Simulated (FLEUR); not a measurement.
## EuS: which magnetic order is lowest

Wanted: the moments of EuS and the energy of each order that was tried.

Calculated with FLEUR MaX-R8.1; PW91 with U = 4.8 eV on Eu f; all-electron FLAPW, Dirac cores, scalar-relativistic bands.

The database entry behind the starting cell differs from later determinations by our own check (0.1 to 0.3 % short, probably kX units), so it need not match the best structure at ambient conditions.

## 1. The starting structure

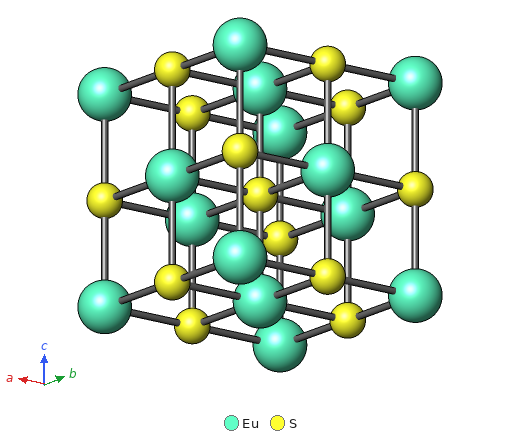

The cell as given, from a free direction (europium green, sulfur yellow). This picture shows the conventional cell, with its axes. Some periodic images of atoms are drawn too.

## 2. Run 1 (ferro +)

The parallel start is the test of whether parallel moments hold. The U counters the self-interaction that shrinks the moments of a localised shell.

The file n_mmp_mat seeds the f occupations with whole cubic orbitals by Hund's first rule, so that the U acts from the first pass. inpgen writes inp.xml from crystal.txt; cutoffs, mixing, functional, smearing and local orbitals are then set in the file. The k list default-1 (kpts.xml, not shown) is a Γ-centred 6×6×6 mesh; where the ranks do not divide the number of points, some are split in two of half the weight.

Contents of inp.xml:

```
<?xml version="1.0" encoding="UTF-8" standalone="no"?>
<fleurInput fleurInputVersion="0.39">
   <comment>
      EuS
   </comment>
   <calculationSetup>
      <cutoffs Kmax="3.6" Gmax="10.8" GmaxXC="10.8" numbands="0"/>
      <scfLoop itmax="130" minDistance="0.0001" maxIterBroyd="15" imix="Anderson" alpha="0.05" precondParam="0.0" spinf="2.0" sdNocoIR="T"/>
      <coreElectrons ctail="T" frcor="F" kcrel="0" coretail_lmax="0"/>
      <xcFunctional name="pw91" relativisticCorrections="F"/>
      <magnetism jspins="2"/>
      <soc l_soc="F" theta="0.0" phi="0.0" spav="F"/>
      <expertModes spex="0" secvar="F"/>
      <geometryOptimization l_f="F" forcealpha="1.0" forcemix="BFGS" epsdisp="0.00001" epsforce="0.00001"/>
      <ldaU l_linMix="F" mixParam="0.05" spinf="1.0"/>
   </calculationSetup>
   <cell>
      <bzIntegration valenceElectrons="23.0" mode="hist" fermiSmearingEnergy="0.00110248">
         <kPointListSelection listName="default-1"/>
         <xi:include xmlns:xi="http://www.w3.org/2001/XInclude" href="kpts.xml"> </xi:include>
      </bzIntegration>
      <xi:include xmlns:xi="http://www.w3.org/2001/XInclude" href="sym.xml"> </xi:include>
      <bulkLattice scale="1.0">
         <bravaisMatrix>
            <row-1>    0.0000000000000000     5.6285492621210995     5.6285492621210995</row-1>
            <row-2>    5.6285492621210995     0.0000000000000000     5.6285492621210995</row-2>
            <row-3>    5.6285492621210995     5.6285492621210995     0.0000000000000000</row-3>
         </bravaisMatrix>
      </bulkLattice>
   </cell>
   <atomSpecies>
      <species name="Europium (7.000" element="Eu" atomicNumber="63">
         <mtSphere radius="2.8" gridPoints="925" logIncrement="0.014"/>
         <atomicCutoffs lmax="10" lnonsphr="8"/>
         <electronConfig flipSpins="F">
            <coreConfig>(1s1/2) (2s1/2) (2p1/2) (2p3/2) (3s1/2) (3p1/2) (3p3/2) (4s1/2) (3d3/2) (3d5/2) (4p1/2) (4p3/2) (4d3/2) (4d5/2)</coreConfig>
            <valenceConfig>(5s1/2) (5p1/2) (5p3/2) (6s1/2) (4f5/2) (4f7/2)</valenceConfig>
            <stateOccupation state="(4f5/2)" spinUp="3.0" spinDown="0.0"/>
            <stateOccupation state="(4f7/2)" spinUp="4.0" spinDown="0.0"/>
         </electronConfig>
         <energyParameters s="6" p="6" d="5" f="4"/>
         <ldaU l="3" U="4.8" J="0.0" l_amf="F"/>
         <lo type="SCLO" l="0" n="5" eDeriv="0"/>
         <lo type="SCLO" l="1" n="5" eDeriv="0"/>
      </species>
      <species name="Sulfur (S)" element="S" atomicNumber="16">
         <mtSphere radius="2.17" gridPoints="717" logIncrement="0.016"/>
         <atomicCutoffs lmax="8" lnonsphr="6"/>
         <electronConfig flipSpins="F">
            <coreConfig>(1s1/2) (2s1/2) (2p1/2) (2p3/2)</coreConfig>
            <valenceConfig>(3s1/2) (3p1/2) (3p3/2)</valenceConfig>
            <stateOccupation state="(3p1/2)" spinUp="0.666667" spinDown="0.666667"/>
            <stateOccupation state="(3p3/2)" spinUp="1.333333" spinDown="1.333333"/>
         </electronConfig>
         <energyParameters s="3" p="3" d="3" f="4"/>
      </species>
   </atomSpecies>
   <atomGroups>
      <atomGroup species="Europium (7.000">
         <relPos label="                   1">.0000000000 .0000000000 .0000000000</relPos>
         <force calculate="T" relaxXYZ="TTT"/>
      </atomGroup>
      <atomGroup species="Sulfur (S)">
         <relPos label="                   2">1.000/2.000 1.000/2.000 1.000/2.000</relPos>
         <force calculate="T" relaxXYZ="TTT"/>
      </atomGroup>
   </atomGroups>
   <output dos="F" band="F" slice="F">
      <bandDOS minEnergy="-.5*Htr" maxEnergy="0.5*Htr" sigma="0.015" storeEVData="T"/>
      <plotting iplot="0" polar="F">
         <plot TwoD="T" vec1="  1.0  0.0  0.0" vec2="  0.0  1.0  0.0" vec3="  0.0  0.0  1.0" zero="  0.0  0.0  0.0" file="plot"/>
      </plotting>
      <moessbauerParams electricFieldGradient="F" isomerShift="F" coreHyperfine="F" valenceHyperfine="F"/>
   </output>
</fleurInput>
```

Contents of crystal.txt:

```
EuS
&input film=F cartesian=F /
0.00000000000  2.97850000000  2.97850000000
2.97850000000  0.00000000000  2.97850000000
2.97850000000  2.97850000000  0.00000000000
1.8897261246
1.0 1.0 1.0

2
63 0.00000000000  0.00000000000  0.00000000000 : 7.000
16 0.50000000000  0.50000000000  0.50000000000

&kpt div1=6 div2=6 div3=6 gamma=T /
```

The run is started by

```bash
> OMP_NUM_THREADS=1 inpgen -f crystal.txt > inpgen.log  # inp.xml is then edited as shown
> OMP_NUM_THREADS=1 mpirun -n 4 fleur_MPI > fleur.log
```

Log:

```text
Welcome to FLEUR        (www.flapw.de)
      MaX-Release 8.1          (www.max-centre.eu)

 ========== k-point set info ==========
 Selected k-point list: default-1
 k-point list type: mesh
 6 x 6 x 6
 Number of k points: 16

 ------------Calculation Setup---------------------------
 Number of MPI-tasks      :            4
 Number of PE/node        :            4
 Number of OMP-threads    :            1
 k-points in parallel     :            4
 pe's per k-point         :            1
 No of k-point loops      :            4
 Eigenvalue solver        :       lapack
 Number of basis functions:          307
 Approximate size of matrices (H+S) per k-point:         0.001 GB
 --------------------------------------------------------
 Iteration:     1   Distance:       6.81502751 me/bohr^3
 Iteration:     2   Distance:       5.95393362 me/bohr^3
 Iteration:     3   Distance:       2.97789943 me/bohr^3
 Iteration:     4   Distance:       2.53236800 me/bohr^3
 Iteration:     5   Distance:       1.65775435 me/bohr^3
 Iteration:     6   Distance:       0.44748451 me/bohr^3
 Iteration:     7   Distance:       0.28066526 me/bohr^3
 Iteration:     8   Distance:       0.07840734 me/bohr^3
 Iteration:     9   Distance:       0.04092126 me/bohr^3
 Iteration:    10   Distance:       0.00759904 me/bohr^3
 Iteration:    11   Distance:       0.01223777 me/bohr^3
 Iteration:    12   Distance:       0.00160092 me/bohr^3
 Iteration:    13   Distance:       0.00047145 me/bohr^3
 Iteration:    14   Distance:       0.00023764 me/bohr^3
 Iteration:    15   Distance:       0.00003142 me/bohr^3

 ********************************************************************
 Run finished successfully
 Stop message:
   all done
 ********************************************************************

--- out.xml (last complete iteration) ---
<iteration numberForCurrentRun="   15" overallNumber="   15">
         [... left out ...]
         <bandgap value="0.3734309938" units="eV"/>
         <sumValenceSingleParticleEnergies value="-2.8145870188" units="Htr"/>
         <FermiEnergy value="0.2459345076" units="Htr"/>
         <valenceDensity>
            <mtCharges spin="1">
               <mtCharge atomType="1" total="11.0413317" s="1.0412194" p="2.9375174" d="0.1867609" f="6.8727661"/>
               <mtCharge atomType="2" total="2.2117682" s="0.7466857" p="1.4540165" d="0.0097309" f="0.0010631"/>
            </mtCharges>
            <mtCharges spin="2">
               <mtCharge atomType="1" total="4.1100997" s="1.0340265" p="2.9094270" d="0.1433785" f="0.0201101"/>
               <mtCharge atomType="2" total="2.2726077" s="0.7523630" p="1.5158939" d="0.0036899" f="0.0005260"/>
            </mtCharges>
            <spinDependentCharge spin="1" total="15.0000000" interstitial="1.7469001" mtSpheres="13.2530999"/>
            <spinDependentCharge spin="2" total="8.0000000" interstitial="1.6172926" mtSpheres="6.3827074"/>
            <totalCharge value="23.0000000000"/>
         </valenceDensity>
         [... left out ...]
         <allElectronCharges>
            <spinDependentCharge spin="1" total="43.0000000" interstitial="1.7469520" mtSpheres="41.2530480"/>
            <spinDependentCharge spin="2" total="36.0000000" interstitial="1.6173466" mtSpheres="34.3826534"/>
            <totalCharge value="78.9999999864"/>
         </allElectronCharges>
         <magneticMomentsInMTSpheres units="muBohr">
            <globalMagMoment atomType="1" vec="0.00000   0.00000   6.93123"/>
            <localMagMoment atomType="1" vec="0.00000   0.00000   6.93123"/>
            <globalMagMoment atomType="2" vec="0.00000   0.00000  -0.06084"/>
            <localMagMoment atomType="2" vec="0.00000   0.00000  -0.06084"/>
         </magneticMomentsInMTSpheres>
         <moessbauerParams unitsHFF="kG" unitsIS="e/bohr^3" unitsEFG="Htr/bohr^2">
         </moessbauerParams>
         <totalEnergy value="   -11253.2734728169" units="Htr">
            <sumOfEigenvalues value="    -6898.0952530804">
               <coreElectrons value="-6895.2806660617"/>
               <valenceElectrons value="-2.8145870188"/>
            </sumOfEigenvalues>
            <densityCoulombPotentialIntegral value="-18747.9261502890"/>
            <densityEffectivePotentialIntegral value="-19101.3426150124"/>
            <chargeDenXCDenIntegral value="-270.9150719454"/>
            <FockExchangeEnergyValence value="0.0000000000"/>
            <FockExchangeEnergyCore value="0.0000000000"/>
            <atomTypeDependentContributions atomType="1">
               <electronNucleiInteractionDifferentMTs value="13304.9993064495"/>
               <MadelungTerm value="-27.3489095017"/>
            </atomTypeDependentContributions>
            <atomTypeDependentContributions atomType="2">
               <electronNucleiInteractionDifferentMTs value="472.4557921355"/>
               <MadelungTerm value="-7.4338365319"/>
            </atomTypeDependentContributions>
            <dftUCorrection value="-0.5951569598"/>
            <tkbTimesEntropy value="0.0000004376"/>
            <freeEnergy value="-11253.2734732544"/>
            <extrapolationTo0K value="-11253.2734730357"/>
         </totalEnergy>
         <ldaUDensityMatrix>
            <densityMatrixFor spin="1" atomType="1" uIndex="1" l="3" U="4.80000000" J="0.00000000">
               (+0.98188,+0.00000) (+0.00000,+0.00000) (+0.00000,+0.00000) (+0.00000,+0.00000) (-0.00032,+0.00000) (+0.00000,+0.00000) (+0.00000,+0.00000)
               (+0.00000,+0.00000) (+0.98165,+0.00000) (+0.00000,+0.00000) (+0.00000,+0.00000) (+0.00000,+0.00000) (+0.00064,+0.00000) (+0.00000,+0.00000)
               (+0.00000,+0.00000) (+0.00000,+0.00000) (+0.98204,+0.00000) (+0.00000,+0.00000) (+0.00000,+0.00000) (+0.00000,+0.00000) (-0.00032,+0.00000)
               (+0.00000,+0.00000) (+0.00000,+0.00000) (+0.00000,+0.00000) (+0.98163,+0.00000) (+0.00000,+0.00000) (+0.00000,+0.00000) (+0.00000,+0.00000)
               (-0.00032,+0.00000) (+0.00000,+0.00000) (+0.00000,+0.00000) (+0.00000,+0.00000) (+0.98204,+0.00000) (+0.00000,+0.00000) (+0.00000,+0.00000)
               (+0.00000,+0.00000) (+0.00064,+0.00000) (+0.00000,+0.00000) (+0.00000,+0.00000) (+0.00000,+0.00000) (+0.98165,+0.00000) (+0.00000,+0.00000)
               (+0.00000,+0.00000) (+0.00000,+0.00000) (-0.00032,+0.00000) (+0.00000,+0.00000) (+0.00000,+0.00000) (+0.00000,+0.00000) (+0.98188,+0.00000)
            </densityMatrixFor>
            <densityMatrixFor spin="2" atomType="1" uIndex="1" l="3" U="4.80000000" J="0.00000000">
               (+0.00382,+0.00000) (+0.00000,+0.00000) (+0.00000,+0.00000) (+0.00000,+0.00000) (+0.00185,+0.00000) (+0.00000,+0.00000) (+0.00000,+0.00000)
               (+0.00000,+0.00000) (+0.00074,+0.00000) (+0.00000,+0.00000) (+0.00000,+0.00000) (+0.00000,+0.00000) (+0.00069,+0.00000) (+0.00000,+0.00000)
               (+0.00000,+0.00000) (+0.00000,+0.00000) (+0.00287,+0.00000) (+0.00000,+0.00000) (+0.00000,+0.00000) (+0.00000,+0.00000) (+0.00185,+0.00000)
               (+0.00000,+0.00000) (+0.00000,+0.00000) (+0.00000,+0.00000) (+0.00525,+0.00000) (+0.00000,+0.00000) (+0.00000,+0.00000) (+0.00000,+0.00000)
               (+0.00185,+0.00000) (+0.00000,+0.00000) (+0.00000,+0.00000) (+0.00000,+0.00000) (+0.00287,+0.00000) (+0.00000,+0.00000) (+0.00000,+0.00000)
               (+0.00000,+0.00000) (+0.00069,+0.00000) (+0.00000,+0.00000) (+0.00000,+0.00000) (+0.00000,+0.00000) (+0.00074,+0.00000) (+0.00000,+0.00000)
               (+0.00000,+0.00000) (+0.00000,+0.00000) (+0.00185,+0.00000) (+0.00000,+0.00000) (+0.00000,+0.00000) (+0.00000,+0.00000) (+0.00382,+0.00000)
            </densityMatrixFor>
         </ldaUDensityMatrix>
         <ldaUDensityMatrixConvergence>
            <distance spin="1" distance="0.000000"/>
            <distance spin="2" distance="0.000000"/>
         </ldaUDensityMatrixConvergence>
         <densityConvergence units="me/bohr^3">
            <chargeDensity spin="1" distance="0.0000173635"/>
            <chargeDensity spin="2" distance="0.0000152136"/>
            <overallChargeDensity distance="0.0000314190"/>
            <spinDensity distance="0.0000088731"/>
         </densityConvergence>
      </iteration>
```

Run time: 11 s. Hardware: 4 MPI ranks of Arm Neoverse V1, shared host; peak memory 0.23 GiB.

Spin moment in the muffin-tin sphere by atom:

```
atom  spin moment in the muffin-tin sphere (μB)
 Eu1                                       6.93
  S2                                      -0.06
```

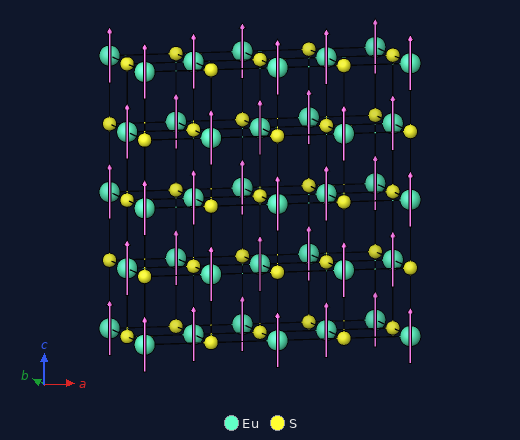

Spin moment in the muffin-tin sphere as arrows, the longest 6.93 μB. Up and down stand for the sign. Arrows give size and sign along the axis of quantisation, drawn up and down the page. 2×1×2 conventional cells are drawn. Some periodic images of atoms are drawn too.

Read from the output:

- free energy: -306217.1710 eV
- program's band gap on this mesh (in a metal only a level spacing): 0.3734 eV
- magnetization: 7 μB
- final state: ferromagnetic, with opposed induced moments

After 15 cycles the largest moment stands at 6.93 μB.

[end of part 1 of 3]

[Logs and program files are shortened in this print: banners, set-up blocks, solver, clock and traceback lines can be left out without a mark of their own.]

[Logs are printed without paths, hosts, clocks, repeated set-up lines and the standing remarks that a program may print on its own settings, such as how far it seeks lower states.]

[Hosts, paths, dates, database ids (printed as entryN), source tags and the programs' standing remarks are cut or masked in the printed files.]

[Where a cell is said to come from a database of computed structures, the database is the Materials Project.]
